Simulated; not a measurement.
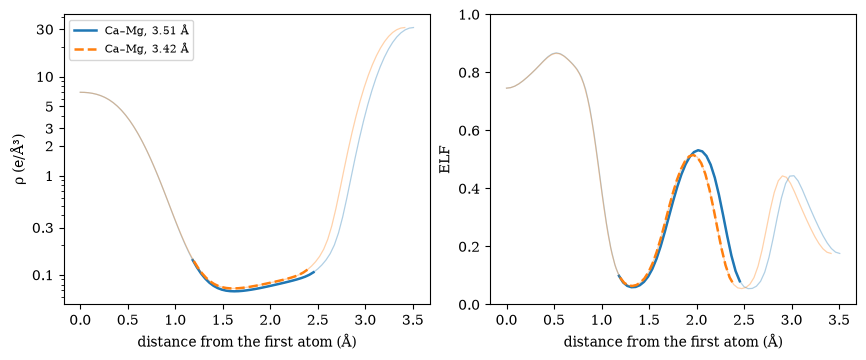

The picture shows: CaMg. Valence charge density (pseudo) and ELF along straight lines between neighbouring atoms. Thin, pale parts lie inside the atomic spheres.

Space group Cmmm; a structure from a database of computed crystals, not necessarily the ambient phase; changed on purpose from its base cell (engineering shear strain xy -0.0400, equal normal strain along x and y +0.0275).

Theory: DFT PBEsol, scalar-relativistic, plane waves, PAW.

The density is the valence pseudo-density of a PAW calculation; it isn't the true density close to the nuclei.

Question: Compare the contacts.

Answer: Ca–Mg (3.51 Å): ρ is about 0.07 e/Å³ halfway; the ELF is about 0.35 at the midpoint (no localised pair shows between them).
Ca–Mg (3.42 Å): ρ at the midpoint is about 0.07 e/Å³; the ELF is about 0.35 at the midpoint (no localised pair shows between them).

The PBEsol single point behind this (2 atoms in its input) took 6.6 s on one thread of AMD EPYC 9R45 (Zen 5), with a peak memory of 0.65 GiB. The host was shared, so the time is rough. The program was a development build.
